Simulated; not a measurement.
# Tl on the Al site in Al₂O₃: how the atoms around it move

Tl on the Al site in Al₂O₃, a crystal with space group R3̄c: charge state +1, in a supercell of 80 atoms whose total spin moment was set to 1 μB. The atoms were relaxed with PBEsol.

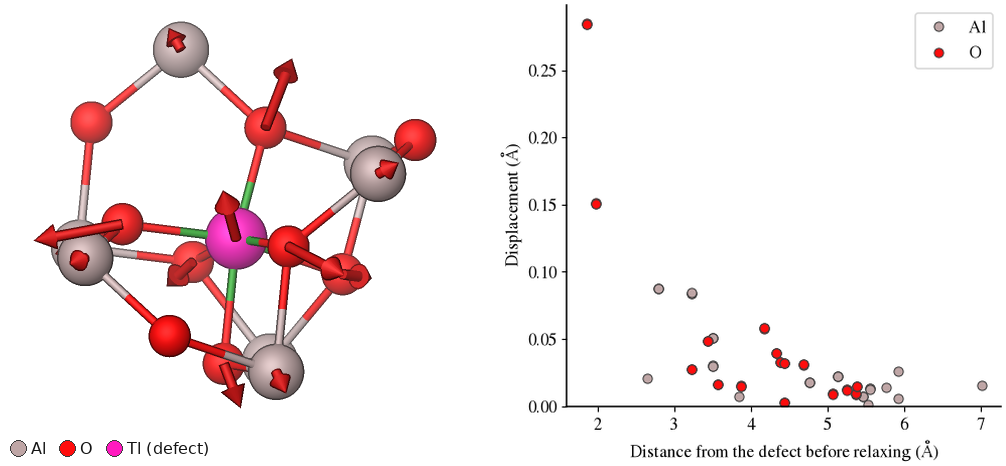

Left: the surroundings of the defect before relaxing, with arrows 5 times as long as the displacements. Right: how far each other atom moves.

The nearest neighbours of the Tl atom are six O. Their distance from it grows from 1.92 to 2.16 Å on average. Tl itself leaves the site's centre by 0.21 Å. The largest displacement of another atom is 0.28 Å; beyond 4.8 Å, half the shortest distance between a defect and its periodic image, no atom moves by more than 0.03 Å.

Cost of the run (relaxation of atoms, PBEsol, spin-polarised, Al31TlO48, 80 atoms, charge +1, k-mesh 1×1×1, cutoff 420 eV): 2.6 min of wall time on 4 threads of Arm Neoverse V1, shared host.
